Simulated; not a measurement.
Geometry relaxation, with input and output: WSe2 (part 1 of 2)

System: WSe2 (slab, 6 atoms in the cell).
Method: DFT PBE+D3(BJ), scalar-relativistic, plane waves, PAW, PAW set soft_1, no spin polarisation.

The structure derives from an entry of the Crystallography Open Database. The input holds or restrains some coordinates. Figures and captions count atoms from 1; the log counts them from 0 in places.

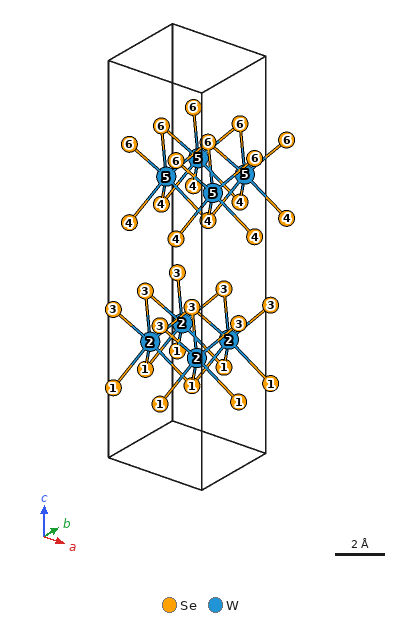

**Figure 1.** The starting structure (ball-and-stick view of the 2 × 2 repeat of the cell, with the vacuum cut short, seen slightly off an axis; bonded neighbours outside the cell are drawn too; atoms are numbered from 1 in the order of the input).

### Input
```yaml
crystal:
  lattice:
    - [3.2854807123, 0.0, 0.0]
    - [-1.6427403561, 2.8453097605, 0.0]
    - [0.0, 0.0, 24.2386612352]
  atoms:
    - { symbol: Se, position: [0.3333333333, 0.6666666667, 0.1856538179] }
    - { symbol: W, position: [0.6666666667, 0.3333333333, 0.2551445643] }
    - { symbol: Se, position: [0.3333333333, 0.6666666667, 0.324571403] }
    - { symbol: Se, position: [0.3333333333, 1.1666666667, 0.4621599936] }
    - { symbol: W, position: [0.6666666667, 0.8333333333, 0.5315846236] }
    - { symbol: Se, position: [0.3333333333, 1.1666666667, 0.6010734147] }
basis:
  ecutwfc: 420
kpoints:
  mp_grid: { grid: [9, 9, 1] }
hamiltonian:
  xc: pbe
  pseudopotentials: { kind: paw, paw: { folder: soft_1 } }
  dispersion: d3bj
scf:
  occupations: { method: gaussian, width: 0.05 }
output:
  forces: true
  eigenvalues: true
relax:
  adjacent_minimum: "off"
  f_tol: 0.003
  max_steps: 20
  constraints: [{ site: 0 }, { sites: [1, 2, 3, 4, 5], fix: xy }]
efield:
  axis: 3
  dipole_correction: true
  ramp_width: 0.04
```

Hardware: 1 thread of Intel Xeon (Granite Rapids), 32 GiB of memory available, shared host.

Launched with:
```bash
dft run input.yaml --threads 1 --pin off --max-ram 3072MiB --backend cpu --events-out ev --progress --plain --runs-dir out
```

### Output
```
Engine: dft, x86_64-unknown-linux-gnu
Pseudopotentials: kind: paw
Pseudopotential: Se, paw, valence charge 16, recommended cutoff 420 eV (normal), [file]
Pseudopotential: W, paw, valence charge 14, recommended cutoff 420 eV (normal), [file]
Functional definition: PBE
  parameter kappa = 0.804
  parameter beta = 0.06672455060314922
  exchange = pbe_x(kappa = kappa, mu = beta*pi^2/3)
  correlation = pbe_c(beta = beta)
Crystal: 6 atoms, lattice volume = 226.588 Å³
Basis set: ecut = 420 eV, 4497 PW (Γ), exchange–correlation on 48×48×360 points (8 copies of the dense FFT grid, shifted against one another)
Bands: 56, of which v1, the nominal top of the filled ones, is band 46 counted from 1 (45 counted from 0)
Symmetry: 2 space group operations
k-points: 25 of 81 (time reversal used)
Non-local potential: Se, projectors of the file, l = 0: 2, l = 1: 2, l = 2: 3, l = 3: 1
Non-local potential: W, projectors of the file, l = 0: 3, l = 1: 2, l = 2: 2, l = 3: 1
PAW form: soft (Blöchl's): semilocal exchange-correlation on the pseudo side does not see the compensation charge
PAW one-centre angular grid: Se, 590 points (default); XC on 64 Gauss nodes
PAW one-centre angular grid: W, 590 points (default); XC on 64 Gauss nodes
Initial density: superposition of atomic densities (neutral atoms: chi_scale 0, normalization atom)
Initial wavefunctions: pseudopotential atomic-orbital guess
Functional: x = pbe(κ = 0.804, μ = 0.2195149727645171), c = pbe(β = 0.06672455060314922)
iter 1 solved again at ethr=2.26e-3 eV; its pass at ethr=3.10e-3 eV (dr2=2.08e0 eV) is discarded
SCF iter   1: F=—  HF=-42654.427259 eV  |F-HF|=—  |Δ(HF+E_count)|=         —  Δρ=2.50e-2  dr2=2.12e0  ethr=2.26e-3  p=0.000 e·Å  D=1.34e-7 V/Å  ΔV_dip=-0.00 eV  dr2_dipole=1.36e-9  V_vac-E_F(+/−)=5.58/5.58 eV  ⟨swp⟩=1.0  Hψ=7514  notcnv=0
efield: sawtooth ramp at fractional position 0.8734 (placed from the atoms, in the widest stretch of the axis that holds none; the zero of the levels goes with the place), width 0.0400; the density the first Hamiltonian is built on has a dipole p = 0.000 e·Å; the dipole correction subtracts the counter field D = 1.34e-7 V/Å, which shifts the + side's vacuum level by -0.00 eV against the − side's; the planar-averaged density in the ramp window peaks in size at 5.0e-6 e/Å³
preconditioner: auto → Resta (q_TF=auto, 2.348 Å⁻¹)  ε∞=3.7  [insulator: Δε(μ)=1.506 eV  Ē_g=9.058 eV  σ=0.050 eV  W_gap=1.00  n_scr=60 (ndim 8)  ℏωp=14.8 eV  f_vac=0.452  D(μ)=0.00/eV (n_scr^D=0)  ε∞_Penn≈3.7  vacuum switching on, ρ_ref=6.0e-3 e/Å³]
SCF iter   2: F=—  HF=-42653.974892 eV  |F-HF|=—  |Δ(HF+E_count)|=   4.52e-1  Δρ=1.36e-2  dr2=4.88e-1  ethr=2.26e-3  p=-0.000 e·Å  D=-1.54e-5 V/Å  ΔV_dip=0.00 eV  dr2_dipole=6.21e-9  V_vac-E_F(+/−)=4.99/4.99 eV  ⟨swp⟩=2.8  Hψ=2320  notcnv=0  defer=10
SCF iter   3: F=—  HF=-42653.855077 eV  |F-HF|=—  |Δ(HF+E_count)|=   1.20e-1  Δρ=2.21e-3  dr2=2.79e-2  ethr=5.30e-4  p=0.000 e·Å  D=3.05e-5 V/Å  ΔV_dip=-0.00 eV  dr2_dipole=1.02e-7  V_vac-E_F(+/−)=4.53/4.53 eV  ⟨swp⟩=3.3  Hψ=2264  notcnv=0  defer=18
SCF iter   4: F=—  HF=-42653.854678 eV  |F-HF|=—  |Δ(HF+E_count)|=   3.99e-4  Δρ=1.58e-3  dr2=1.82e-2  ethr=3.04e-5  p=-0.000 e·Å  D=-3.85e-5 V/Å  ΔV_dip=0.00 eV  dr2_dipole=1.95e-7  V_vac-E_F(+/−)=4.30/4.30 eV  ⟨swp⟩=3.5  Hψ=2779  notcnv=0  defer=30
SCF iter   5: F=—  HF=-42653.853385 eV  |F-HF|=—  |Δ(HF+E_count)|=   1.29e-3  Δρ=4.53e-4  dr2=1.08e-3  ethr=1.98e-5  p=0.000 e·Å  D=1.88e-5 V/Å  ΔV_dip=-0.00 eV  dr2_dipole=2.47e-8  V_vac-E_F(+/−)=4.34/4.34 eV  ⟨swp⟩=1.8  Hψ=1705  notcnv=0  defer=35
SCF iter   6: F=—  HF=-42653.853585 eV  |F-HF|=—  |Δ(HF+E_count)|=   2.00e-4  Δρ=2.62e-4  dr2=5.45e-4  ethr=1.18e-6  p=-0.000 e·Å  D=-7.37e-6 V/Å  ΔV_dip=0.00 eV  dr2_dipole=1.26e-8  V_vac-E_F(+/−)=4.30/4.30 eV  ⟨swp⟩=2.3  Hψ=2373  notcnv=0  defer=35
SCF iter   7: F=—  HF=-42653.853658 eV  |F-HF|=—  |Δ(HF+E_count)|=   7.37e-5  Δρ=1.39e-4  dr2=1.48e-4  ethr=5.92e-7  p=0.000 e·Å  D=1.04e-5 V/Å  ΔV_dip=-0.00 eV  dr2_dipole=6.69e-9  V_vac-E_F(+/−)=4.29/4.29 eV  ⟨swp⟩=2.8  Hψ=2337  notcnv=0  defer=35
SCF iter   8: F=—  HF=-42653.853563 eV  |F-HF|=—  |Δ(HF+E_count)|=   9.50e-5  Δρ=5.66e-5  dr2=2.19e-5  ethr=1.61e-7  p=0.000 e·Å  D=3.40e-6 V/Å  ΔV_dip=-0.00 eV  dr2_dipole=2.48e-10  V_vac-E_F(+/−)=4.29/4.29 eV  ⟨swp⟩=2.5  Hψ=2121  notcnv=0  defer=35
SCF iter   9: F=—  HF=-42653.853566 eV  |F-HF|=—  |Δ(HF+E_count)|=   2.14e-6  Δρ=1.17e-5  dr2=9.10e-7  ethr=2.38e-8  p=0.000 e·Å  D=8.62e-6 V/Å  ΔV_dip=-0.00 eV  dr2_dipole=6.00e-9  V_vac-E_F(+/−)=4.28/4.28 eV  ⟨swp⟩=3.0  Hψ=2501  notcnv=0  defer=35
iter 10 did not close the SCF: its close was put off until two iterations running show no level that it waits for move by more than its bar (scf_convergence_deferred on its scf_iter line)
SCF iter  10: F=-42653.853566 eV  HF=-42653.853566 eV  |F-HF|=6.54e-8  |Δ(HF+E_count)|=   3.18e-7  Δρ=2.71e-6  dr2=7.07e-8  ethr=2.45e-10  p=-0.000 e·Å  D=-1.64e-5 V/Å  ΔV_dip=0.00 eV  dr2_dipole=3.23e-8  V_vac-E_F(+/−)=4.28/4.28 eV  ⟨swp⟩=12.2  Hψ=6652  notcnv=0
iter 11 did not close the SCF: its close was put off until two iterations running show no level that it waits for move by more than its bar (scf_convergence_deferred on its scf_iter line)
SCF iter  11: F=-42653.853566 eV  HF=-42653.853566 eV  |F-HF|=4.94e-8  |Δ(HF+E_count)|=   1.23e-8  Δρ=1.78e-6  dr2=4.10e-8  ethr=7.69e-11  p=0.000 e·Å  D=1.55e-5 V/Å  ΔV_dip=-0.00 eV  dr2_dipole=2.37e-8  V_vac-E_F(+/−)=4.28/4.28 eV  ⟨swp⟩=3.8  Hψ=4924  notcnv=0
SCF iter  12: F=-42653.853566 eV  HF=-42653.853566 eV  |F-HF|=4.49e-9  |Δ(HF+E_count)|=   4.67e-9  Δρ=7.79e-7  dr2=5.03e-9  ethr=4.45e-11  p=0.000 e·Å  D=5.29e-6 V/Å  ΔV_dip=-0.00 eV  dr2_dipole=2.36e-9  V_vac-E_F(+/−)=4.28/4.28 eV  ⟨swp⟩=3.5  Hψ=4279  notcnv=0
SCF 1 converged in 12 iterations: F = -42653.853566 eV  dr2 = 5.03e-9
  greatest PAW one-centre occupation: 1.000 electrons in one spin orbital (limit 2), on the Se atom at site 3 (counted from 0), in its partial waves of l = 2
relax step   1: F+E_penalty+E_count = -42653.85356590 eV  Δ(F+E_penalty+E_count) = +0.000e0 eV  max|allowed force component| = 5.988e-2 eV/Å  Δτ_max = 0.0000 Å  (12 SCF iters, dr2 threshold 2.25e-7 eV, accepted)
Initial density: handed on by an earlier stage of this run
Initial wavefunctions: those handed on with the density
iter 1 solved again at ethr=1.63e-4 eV; its pass at ethr=3.10e-3 eV (dr2=1.50e-1 eV) is discarded
SCF iter   1: F=—  HF=-42653.878869 eV  |F-HF|=—  |Δ(HF+E_count)|=         —  Δρ=8.99e-3  dr2=1.52e-1  ethr=1.63e-4  p=0.000 e·Å  D=1.14e-5 V/Å  ΔV_dip=-0.00 eV  dr2_dipole=8.00e-3  V_vac-E_F(+/−)=4.26/4.26 eV  ⟨swp⟩=1.6  Hψ=5168  notcnv=0  defer=62
efield: sawtooth ramp at fractional position 0.8734 (handed on by an earlier solve), width 0.0400; the density the first Hamiltonian is built on has a dipole p = 0.000 e·Å; the dipole correction subtracts the counter field D = 1.14e-5 V/Å, which shifts the + side's vacuum level by -0.00 eV against the − side's; the planar-averaged density in the ramp window peaks in size at 1.2e-5 e/Å³
preconditioner: auto → Resta (q_TF=auto, 2.348 Å⁻¹)  ε∞=3.8  [insulator: Δε(μ)=1.438 eV  Ē_g=8.835 eV  σ=0.050 eV  W_gap=1.00  n_scr=60 (ndim 8)  ℏωp=14.8 eV  f_vac=0.467  D(μ)=0.00/eV (n_scr^D=0)  ε∞_Penn≈3.8  vacuum switching on, ρ_ref=5.7e-3 e/Å³]
SCF iter   2: F=—  HF=-42653.863980 eV  |F-HF|=—  |Δ(HF+E_count)|=   1.49e-2  Δρ=4.43e-3  dr2=5.02e-2  ethr=1.63e-4  p=0.018 e·Å  D=1.44e-2 V/Å  ΔV_dip=-0.35 eV  dr2_dipole=8.73e-3  V_vac-E_F(+/−)=3.98/4.33 eV  ⟨swp⟩=2.8  Hψ=1799  notcnv=0  defer=62
SCF iter   3: F=—  HF=-42653.862233 eV  |F-HF|=—  |Δ(HF+E_count)|=   1.75e-3  Δρ=2.74e-3  dr2=3.71e-2  ethr=5.46e-5  p=-0.005 e·Å  D=-3.84e-3 V/Å  ΔV_dip=0.09 eV  dr2_dipole=6.56e-3  V_vac-E_F(+/−)=4.32/4.23 eV  ⟨swp⟩=2.7  Hψ=2075  notcnv=0  defer=62
SCF iter   4: F=—  HF=-42653.859430 eV  |F-HF|=—  |Δ(HF+E_count)|=   2.80e-3  Δρ=5.81e-4  dr2=5.47e-4  ethr=4.03e-5  p=0.003 e·Å  D=2.50e-3 V/Å  ΔV_dip=-0.06 eV  dr2_dipole=9.93e-5  V_vac-E_F(+/−)=4.21/4.27 eV  ⟨swp⟩=1.8  Hψ=1716  notcnv=0  defer=64
SCF iter   5: F=—  HF=-42653.859519 eV  |F-HF|=—  |Δ(HF+E_count)|=   8.99e-5  Δρ=2.60e-4  dr2=6.64e-4  ethr=5.94e-7  p=0.000 e·Å  D=2.20e-5 V/Å  ΔV_dip=-0.00 eV  dr2_dipole=8.28e-5  V_vac-E_F(+/−)=4.24/4.24 eV  ⟨swp⟩=3.4  Hψ=2509  notcnv=0  defer=64
SCF iter   6: F=—  HF=-42653.859463 eV  |F-HF|=—  |Δ(HF+E_count)|=   5.65e-5  Δρ=6.18e-5  dr2=2.84e-5  ethr=5.94e-7  p=0.001 e·Å  D=6.12e-4 V/Å  ΔV_dip=-0.01 eV  dr2_dipole=7.90e-6  V_vac-E_F(+/−)=4.25/4.26 eV  ⟨swp⟩=2.0  Hψ=1545  notcnv=0  defer=64
SCF iter   7: F=—  HF=-42653.859365 eV  |F-HF|=—  |Δ(HF+E_count)|=   9.76e-5  Δρ=4.11e-5  dr2=1.23e-5  ethr=3.09e-8  p=0.000 e·Å  D=1.58e-4 V/Å  ΔV_dip=-0.00 eV  dr2_dipole=2.09e-8  V_vac-E_F(+/−)=4.25/4.25 eV  ⟨swp⟩=2.2  Hψ=2447  notcnv=0  defer=64
SCF iter   8: F=—  HF=-42653.859366 eV  |F-HF|=—  |Δ(HF+E_count)|=   4.82e-7  Δρ=1.88e-5  dr2=1.65e-6  ethr=1.34e-8  p=0.000 e·Å  D=6.31e-5 V/Å  ΔV_dip=-0.00 eV  dr2_dipole=8.34e-8  V_vac-E_F(+/−)=4.25/4.25 eV  ⟨swp⟩=2.2  Hψ=1934  notcnv=0  defer=64
SCF iter   9: F=-42653.859366 eV  HF=-42653.859366 eV  |F-HF|=3.19e-8  |Δ(HF+E_count)|=   1.50e-7  Δρ=6.82e-6  dr2=1.93e-7  ethr=2.44e-10  p=-0.000 e·Å  D=-2.54e-5 V/Å  ΔV_dip=0.00 eV  dr2_dipole=2.53e-11  V_vac-E_F(+/−)=4.26/4.25 eV  ⟨swp⟩=11.7  Hψ=7415  notcnv=0
SCF 2 converged in 9 iterations: F = -42653.859366 eV  dr2 = 1.93e-7
relax step   2: F+E_penalty+E_count = -42653.85936561 eV  Δ(F+E_penalty+E_count) = -5.800e-3 eV  max|allowed force component| = 1.529e-1 eV/Å  Δτ_max = 0.1920 Å  (9 SCF iters, dr2 threshold 2.24e-7 eV, accepted)
SCF iter   1: F=—  HF=-42653.861384 eV  |F-HF|=—  |Δ(HF+E_count)|=         —  Δρ=5.98e-4  dr2=9.16e-4  ethr=6.43e-6  p=-0.000 e·Å  D=-2.37e-5 V/Å  ΔV_dip=0.00 eV  dr2_dipole=2.13e-5  V_vac-E_F(+/−)=4.25/4.25 eV  ⟨swp⟩=2.3  Hψ=2479  notcnv=0  defer=65
efield: sawtooth ramp at fractional position 0.8734 (handed on by an earlier solve), width 0.0400; the density the first Hamiltonian is built on has a dipole p = -0.000 e·Å; the dipole correction subtracts the counter field D = -2.37e-5 V/Å, which shifts the + side's vacuum level by +0.00 eV against the − side's; the planar-averaged density in the ramp window peaks in size at 1.6e-5 e/Å³
preconditioner: auto → Resta (q_TF=auto, 2.348 Å⁻¹)  ε∞=3.8  [insulator: Δε(μ)=1.443 eV  Ē_g=8.847 eV  σ=0.050 eV  W_gap=1.00  n_scr=60 (ndim 8)  ℏωp=14.8 eV  f_vac=0.466  D(μ)=0.00/eV (n_scr^D=0)  ε∞_Penn≈3.8  vacuum switching on, ρ_ref=5.7e-3 e/Å³]
SCF iter   2: F=—  HF=-42653.861166 eV  |F-HF|=—  |Δ(HF+E_count)|=   2.17e-4  Δρ=2.83e-4  dr2=2.32e-4  ethr=9.96e-7  p=0.001 e·Å  D=7.41e-4 V/Å  ΔV_dip=-0.02 eV  dr2_dipole=2.57e-5  V_vac-E_F(+/−)=4.24/4.25 eV  ⟨swp⟩=2.0  Hψ=1866  notcnv=0  defer=64
SCF iter   3: F=—  HF=-42653.861141 eV  |F-HF|=—  |Δ(HF+E_count)|=   2.55e-5  Δρ=1.77e-4  dr2=7.36e-5  ethr=2.52e-7  p=-0.000 e·Å  D=-3.39e-5 V/Å  ΔV_dip=0.00 eV  dr2_dipole=5.71e-6  V_vac-E_F(+/−)=4.25/4.24 eV  ⟨swp⟩=2.0  Hψ=1677  notcnv=0  defer=64
SCF iter   4: F=—  HF=-42653.861136 eV  |F-HF|=—  |Δ(HF+E_count)|=   4.59e-6  Δρ=5.03e-5  dr2=1.46e-5  ethr=8.00e-8  p=0.000 e·Å  D=2.77e-4 V/Å  ΔV_dip=-0.01 eV  dr2_dipole=5.08e-6  V_vac-E_F(+/−)=4.24/4.25 eV  ⟨swp⟩=2.0  Hψ=1619  notcnv=0  defer=64
SCF iter   5: F=-42653.861134 eV  HF=-42653.861135 eV  |F-HF|=5.34e-7  |Δ(HF+E_count)|=   1.36e-6  Δρ=2.37e-5  dr2=1.30e-6  ethr=1.59e-9  p=0.000 e·Å  D=9.38e-6 V/Å  ΔV_dip=-0.00 eV  dr2_dipole=9.49e-8  V_vac-E_F(+/−)=4.25/4.25 eV  ⟨swp⟩=10.3  Hψ=6793  notcnv=0
SCF 3 converged in 5 iterations: F = -42653.861134 eV  dr2 = 1.30e-6
relax step   3: F+E_penalty+E_count = -42653.86113429 eV  Δ(F+E_penalty+E_count) = -1.769e-3 eV  max|allowed force component| = 2.257e-3 eV/Å  Δτ_max = 0.0172 Å  (5 SCF iters, dr2 threshold 1.46e-6 eV, accepted)
iter 1 solved again at ethr=1.41e-9 eV; its pass at ethr=3.10e-3 eV (dr2=1.30e-6 eV) is discarded
```
